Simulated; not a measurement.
Geometry relaxation, with input and output: SrTiO₃ (part 2 of 2)

The same run, continued: SrTiO₃ (Pm-3m, 5 atoms in the cell); DFT PBE, scalar-relativistic, plane waves, PAW, no spin polarisation; cutoff 420 eV, 6×6×6 k-mesh, Gaussian smearing of 0.02 eV. The structure derives from a Materials Project entry.

Geometry of the input (Å; fractional positions):
```
3.9127  0.0000  0.0000
0.0000  3.9127  0.0000
0.0000  0.0000  3.9127
Sr 0.0000  0.0000  0.0000
Ti 0.5000  0.5000  0.5000
O  0.5000  0.0000  0.5000
O  0.5000  0.5000  0.0000
O  0.0000  0.5000  0.5000
```

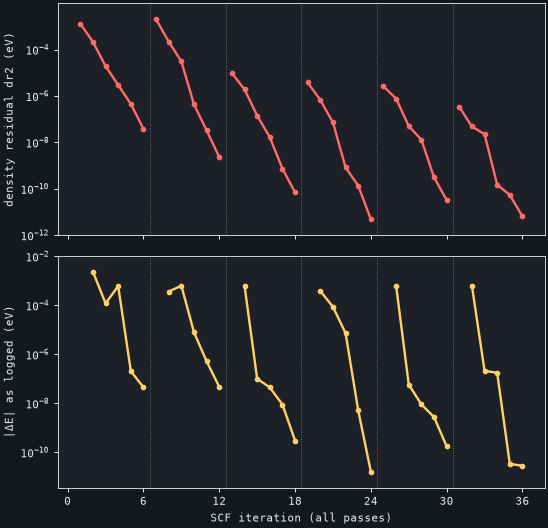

**Figure 1.** Convergence of the self-consistent field: density residual dr2 and size of the energy change against the SCF iteration. The dotted lines part the SCF passes of the relaxation: geometry steps, rejected trials and re-solves on a re-selected basis. The 6 passes take 6 iterations each, 36 in all.

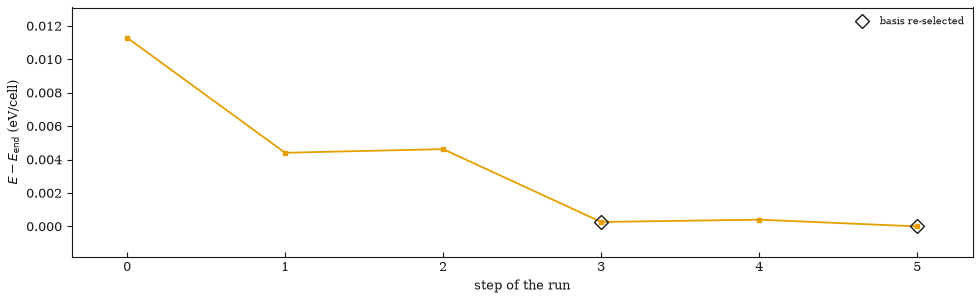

**Figure 2.** Progress of the relaxation, step by step (the first geometry is step 0 here and step 1 in the log).

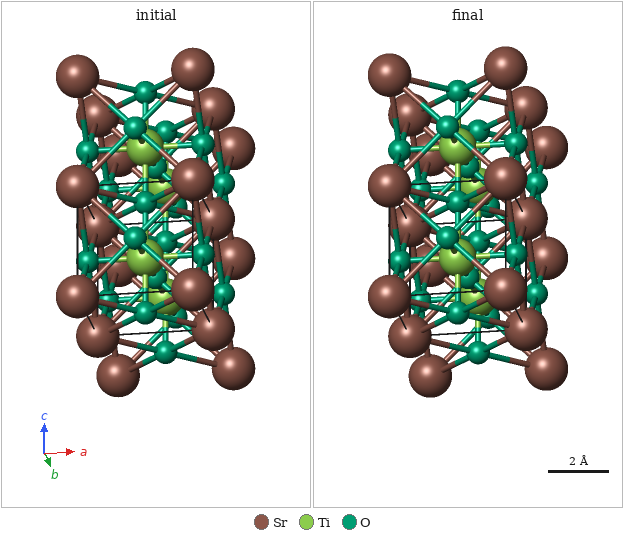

**Figure 3.** Before (left) and after (right) the relaxation, at one scale (ball-and-stick view of the cell of the calculation, repeated 1 × 2 × 2, seen at an oblique angle). Over 3 geometry steps the energy falls by 10.9 meV per cell of the calculation. All forces vanish by symmetry, so only the cell relaxes. Pressure: 3.22 GPa at the start and 0.01 GPa at the end. The basis was re-selected once at an unchanged geometry, which shifts the energy a little without any move. No atom moves by more than 0.005 Å relative to the cell. The drawn cell changes as follows: a = b = c 3.913 → 3.936 Å (+0.6 %); the volume changes by +1.8 %. Among the contacts that change: Sr1–O3 2.767 → 2.783 Å, Ti2–O3 1.956 → 1.968 Å. The space group stays Pm-3m (No. 221). The energy change given includes the shifts at the re-selections in mid-walk, which come without any move. A last SCF at the same geometry on a re-selected plane-wave basis shifts the energy by −0.4 meV per cell of the calculation. (Atoms are counted from 1 in the order of the input.)

```
basis re-selected at this cell: Δ(F+E_penalty+E_count) = -4.014e-4 eV, ΔP = +0.002 GPa vs the last step (what re-selecting the basis moved, of the pressure what is left beyond the Pulay correction that the steps carried, after the strain that the cell walked since its last selection, with what the two solves' SCF thresholds leave and, on support functions, any second-order correction that the steps lacked; it is no measure of the basis error at this ecutwfc). This SCF's stress stands 5.59e-3 GPa from its target on what of the cell is left free (relax.cell.stress_tol is 5.00e-2 GPa) and its largest allowed force component is 5.45e-29 eV/Å (relax.f_tol is 5.00e-3 eV/Å): within both
SCF converged after 6 iterations
Free energy (F): -7754.487047 eV
Harris-Foulkes:  -7754.487047 eV  (|F-HF|=1.82e-12)
Internal energy: -7754.487047 eV  (E = F + TS)
E sigma→0 (E₀):  -7754.487047 eV
Fermi energy:    10.579628 eV
--- Per-component energies (eV) ---
  E_band       = -218.272165
  E_kinetic    = 1045.747594
  E_local      = -2414.608848  (includes V_loc(G=0)·N_el)
  E_nonlocal   = 347.836672
  E_hartree    = 844.074848
  E_xc         = -495.949614
  E_vxc        = -571.535972  (∫ρ·V_xc dr)
  E_paw        = -4213.381961  (= ΣΔE_a)
  E_vpaw       = -313.868727  (= ΣTr[D̂ρ^β])
  E_aug_tail   = 0.007474  (compensation charges beyond the density's cutoff)
  E_ewald      = -2868.213214
  E_smearing   = -0.000000  (= −TS)
  E_closure    = 0.000000  (closes the sum)
  Σ components = -7754.487047   (vs F -7754.487047, Δ=0.00e0)
--- Forces (eV/Å), atoms counted from 1 ---
  atom   1  Sr     0.00000000     0.00000000    -0.00000000
  atom   2  Ti    -0.00000000    -0.00000000     0.00000000
  atom   3  O     -0.00000000    -0.00000000     0.00000000
  atom   4  O     -0.00000000    -0.00000000     0.00000000
  atom   5  O     -0.00000000     0.00000000    -0.00000000
  max |Σ_I F_I| component: 1.48e-28 eV/Å
--- Stress (GPa, compression-positive) ---
        0.005589      -0.000000       0.000000
       -0.000000       0.005589       0.000000
        0.000000       0.000000       0.005589
  P = ⅓ Tr σ = 0.0056 GPa (0.056 kbar)
--- Band table (eV; the first three rows and the last of 20) ---
  k-point 0: bands = ["-46.8350", "-23.1298", "-23.0801", "-23.0801", "-23.0801", "-7.6713", "-6.7086", "-6.7086", "-5.1174", "-5.1174", "-5.1174", "6.8672", "6.8672", "6.8672", "8.5274", "8.5274", "8.5274", "9.3007", "9.3007", "9.3007", "11.5000", "11.5000", "11.5000", "13.8360", "13.8360"]
  k-point 1: bands = ["-46.8347", "-23.1637", "-23.0794", "-23.0794", "-23.0566", "-7.6859", "-6.7071", "-6.6995", "-5.1067", "-5.1067", "-4.9528", "6.5276", "6.8555", "6.8555", "8.2010", "8.2010", "8.3103", "8.5659", "9.1570", "9.1570", "11.5373", "12.0487", "12.0487", "13.8394", "14.5574"]
  k-point 2: bands = ["-46.8342", "-23.2097", "-23.0781", "-23.0781", "-23.0312", "-7.7964", "-6.6812", "-6.5479", "-5.0850", "-5.0850", "-4.6827", "5.8049", "6.8511", "6.8511", "7.5895", "7.6389", "7.6389", "7.9298", "8.9965", "8.9965", "11.6146", "12.9392", "12.9392", "13.8443", "15.5604"]
  k-point 19: bands = ["-46.8317", "-23.1373", "-23.1373", "-23.1373", "-23.0756", "-6.3861", "-6.3861", "-6.3861", "-5.3593", "-5.3593", "-5.3593", "5.0880", "5.5859", "5.5859", "6.0057", "6.0057", "6.0057", "9.6593", "9.6593", "9.6593", "13.9960", "13.9960", "13.9960", "16.5425", "16.5425"]
--- Relaxed structure (4 steps of the walk, 4 accepted, 2 SCFs on fresh bases) ---
  F+E_penalty+E_count = -7754.48704685 eV   max|allowed force component| = 5.448e-29 eV/Å   (the final SCF, on the basis selected at the relaxed cell)
  cell:  # Å, volume = 60.9971 Å³
    - [3.936435127773075, -1.8456828633711008e-33, 6.419766481290786e-34]
    - [-1.8456828633711008e-33, 3.936435127773075, -3.209883240645393e-35]
    - [3.851859888774472e-34, -3.209883240645393e-35, 3.936435127773075]
  atoms:
    - { symbol: Sr, position: [9.325359070547219e-37, -2.563672595991034e-38, 2.5636725968094407e-38] }
    - { symbol: Ti, position: [0.5000000000000001, 0.5000000000000001, 0.5000000000000001] }
    - { symbol: O, position: [0.5000000000000001, 1.025469038532645e-37, 0.5000000000000001] }
    - { symbol: O, position: [0.5000000000000001, 0.5000000000000001, -3.845508895083013e-38] }
    - { symbol: O, position: [-5.896446972333753e-37, 0.5000000000000001, 0.5000000000000001] }
```

Trajectory as extended XYZ (Å, eV, eV/Å), 6 frames, from step=1 to step=6:
```
5
Lattice="3.9127 0.0000 0.0000 0.0000 3.9127 0.0000 0.0000 0.0000 3.9127" Properties=species:S:1:pos:R:3:forces:R:3 step=1 energy=-7754.47575 pressure_GPa=3.22
Sr    0.0000    0.0000    0.0000    0.0000   0.0000   0.0000
Ti    1.9564    1.9564    1.9564    0.0000   0.0000   0.0000
O     1.9564    0.0000    1.9564    0.0000   0.0000   0.0000
O     1.9564    1.9564    0.0000    0.0000   0.0000   0.0000
O     0.0000    1.9564    1.9564    0.0000   0.0000   0.0000
5
Lattice="3.9338 0.0000 0.0000 0.0000 3.9338 0.0000 0.0000 0.0000 3.9338" Properties=species:S:1:pos:R:3:forces:R:3 step=2 energy=-7754.48264 pressure_GPa=0.23
Sr    0.0000    0.0000    0.0000    0.0000   0.0000   0.0000
Ti    1.9669    1.9669    1.9669    0.0000   0.0000   0.0000
O     1.9669    0.0000    1.9669    0.0000   0.0000   0.0000
O     1.9669    1.9669    0.0000    0.0000   0.0000   0.0000
O     0.0000    1.9669    1.9669    0.0000   0.0000   0.0000
5
Lattice="3.9355 0.0000 0.0000 0.0000 3.9355 0.0000 0.0000 0.0000 3.9355" Properties=species:S:1:pos:R:3:forces:R:3 step=3 energy=-7754.48242 pressure_GPa=0.01
Sr    0.0000    0.0000    0.0000    0.0000   0.0000   0.0000
Ti    1.9677    1.9677    1.9677    0.0000   0.0000   0.0000
O     1.9677    0.0000    1.9677    0.0000   0.0000   0.0000
O     1.9677    1.9677    0.0000    0.0000   0.0000   0.0000
O     0.0000    1.9677    1.9677    0.0000   0.0000   0.0000
5
Lattice="3.9355 0.0000 0.0000 0.0000 3.9355 0.0000 0.0000 0.0000 3.9355" Properties=species:S:1:pos:R:3:forces:R:3 step=4 energy=-7754.48678 pressure_GPa=0.13
Sr    0.0000    0.0000    0.0000    0.0000   0.0000   0.0000
Ti    1.9677    1.9677    1.9677    0.0000   0.0000   0.0000
O     1.9677    0.0000    1.9677    0.0000   0.0000   0.0000
O     1.9677    1.9677    0.0000    0.0000   0.0000   0.0000
O     0.0000    1.9677    1.9677    0.0000   0.0000   0.0000
5
Lattice="3.9364 0.0000 0.0000 0.0000 3.9364 0.0000 0.0000 0.0000 3.9364" Properties=species:S:1:pos:R:3:forces:R:3 step=5 energy=-7754.48664 pressure_GPa=0.00
Sr    0.0000    0.0000    0.0000    0.0000   0.0000   0.0000
Ti    1.9682    1.9682    1.9682    0.0000   0.0000   0.0000
O     1.9682    0.0000    1.9682    0.0000   0.0000   0.0000
O     1.9682    1.9682    0.0000    0.0000   0.0000   0.0000
O     0.0000    1.9682    1.9682    0.0000   0.0000   0.0000
5
Lattice="3.9364 0.0000 0.0000 0.0000 3.9364 0.0000 0.0000 0.0000 3.9364" Properties=species:S:1:pos:R:3:forces:R:3 step=6 energy=-7754.48705 pressure_GPa=0.01
Sr    0.0000    0.0000    0.0000    0.0000   0.0000   0.0000
Ti    1.9682    1.9682    1.9682    0.0000   0.0000   0.0000
O     1.9682    0.0000    1.9682    0.0000   0.0000   0.0000
O     1.9682    1.9682    0.0000    0.0000   0.0000   0.0000
O     0.0000    1.9682    1.9682    0.0000   0.0000   0.0000
```

Key numbers:

```json
{"quantity": "outcome", "value": "converged"}
{"quantity": "space group (tolerance 0.01 Å)", "value": "Pm-3m (221)"}
{"quantity": "electrons treated", "value": "40"}
{"quantity": "free energy", "value": "−7754.4870 eV"}
{"quantity": "Fermi energy", "value": "10.580 eV"}
{"quantity": "gap on the k-point mesh", "value": "1.84 eV"}
{"quantity": "pressure", "value": "0.01 GPa"}
{"quantity": "final volume", "value": "61.00 Å³"}
{"quantity": "largest force (length of the vector) at the end", "value": "under 0.001 eV/Å"}
{"quantity": "final cell", "value": "a = 3.936 Å, b = 3.936 Å, c = 3.936 Å, α = 90.00°, β = 90.00°, γ = 90.00°"}
{"quantity": "wall time", "value": "2.8 s (CPU time 14 s)"}
{"quantity": "peak memory", "value": "0.41 GiB"}
```

Hardware used: 8 threads of Arm Neoverse V2. The host was shared, and the program was a development build.
